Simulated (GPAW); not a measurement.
# Dielectric function of BAs

BAs, cubic, space group F4̄3m (No. 216), with a = 4.777 Å. GPAW computed the response with LDA, with local fields in the random-phase approximation (RPA), on a mesh of 18 × 18 × 18 k-points, with Lorentzian lines of 0.20 eV full width, widened afterwards by a Gaussian of 0.38 eV to dampen the ripples of the k-mesh.

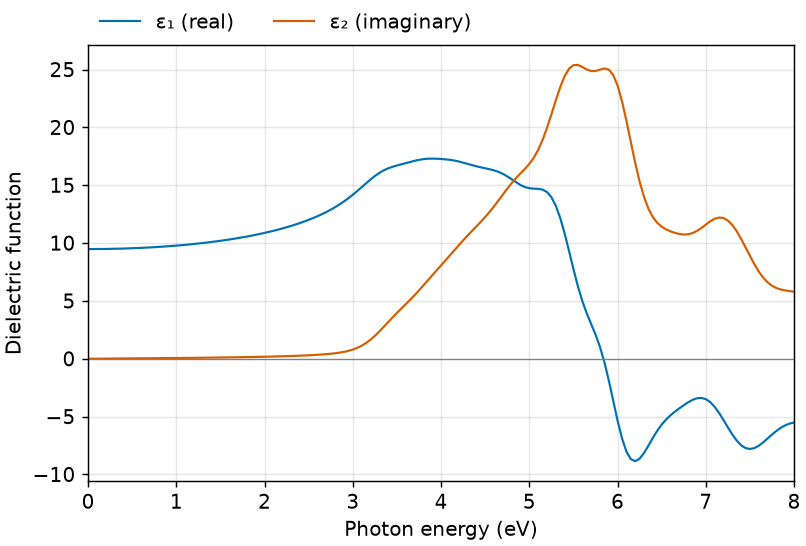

With the ions held still, the dielectric constant at zero frequency is 9.47; its root, 3.08, is the refractive index between the lattice vibrations and the gap. ε₂ is largest at 5.6 eV, where it reaches 25.4. ε₁ turns negative at 5.8 eV. The smallest vertical gap on the mesh is 3.27 eV.

Weak waves in the curves can still stem from the k-mesh. Excitons are missing, so measured absorption is stronger near its onset. The smallest gap of all, 1.13 eV on the mesh, is indirect; the weak absorption that sets in there needs phonons and is missing here. LDA as a rule gives too small gaps, so direct absorption probably starts at a higher energy in the real crystal.

Measured cost of this study's runs, whether or not they are used above (GPAW, LDA, BAs, 2 atoms, cutoff 450 eV), all on 1 thread of Arm Neoverse V1, shared host:

| run | k-mesh | local-field cutoff | wall time |
| --- | --- | --- | --- |
| SCF | 8×8×8 | – | 4.2 s |
| states at fixed density | 18×18×18 | – | 56 s |
| dielectric function | 18×18×18 | 60 eV | 8 s |

Each time is that of one step. Some steps read the files of earlier runs, which need not all be listed here.
